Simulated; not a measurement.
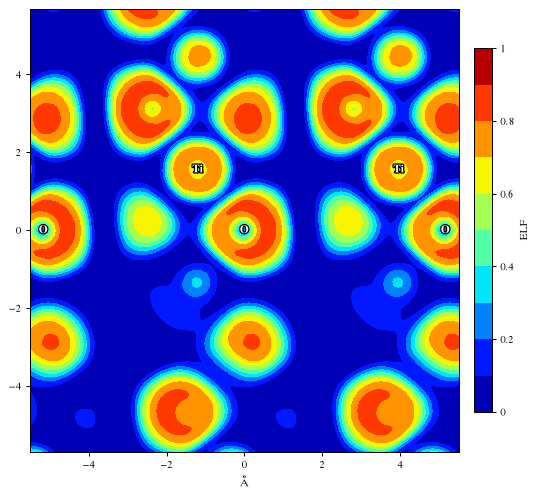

*TiO$_{2}$. ELF on the (101) plane of the calculation cell.*

Space group R-3m; a structure from a database of computed crystals, not necessarily the ambient phase; computed without spin polarisation; PAW files of the earlier set (soft_1).

These are results of DFT PBE+D3(BJ), scalar-relativistic, plane waves, PAW, not measurements.

Core electrons are frozen (PAW), and the valence fields are smoothed inside the atomic spheres.

> What does the map show?

- The plane passes through Ti and O nuclei.
- Atoms just off the plane (Ti, 0.5 Å away and O, 0.3 Å away) can leave unmarked features too.
- Ti–O (1.97 Å): the ELF peaks at about 0.80 in the valence shell of O, 0.6 Å from its nucleus, and is about 0.20 at the midpoint: no shared electron pair shows on this line.
- The features right at Ti lie inside the PAW spheres, where the map follows smoothed inner orbitals and isn't to be read closely.

> Does the calculation give a band gap?

It is gapped, with a Kohn–Sham gap of 2.5 eV on the k-point mesh, an upper bound to the gap of this method.

The PBE+D3(BJ) single point behind this (12 atoms in its input) took 79 s (wall time) on 2 threads of Arm Neoverse N1, with a peak memory of 0.91 GiB. Launch command: `dft run input.yaml --threads 2 --pin off --max-ram 4096MiB --backend cpu --events-out ev --progress --plain --runs-dir out`. The host was shared, so the time is rough. The program was a development build.
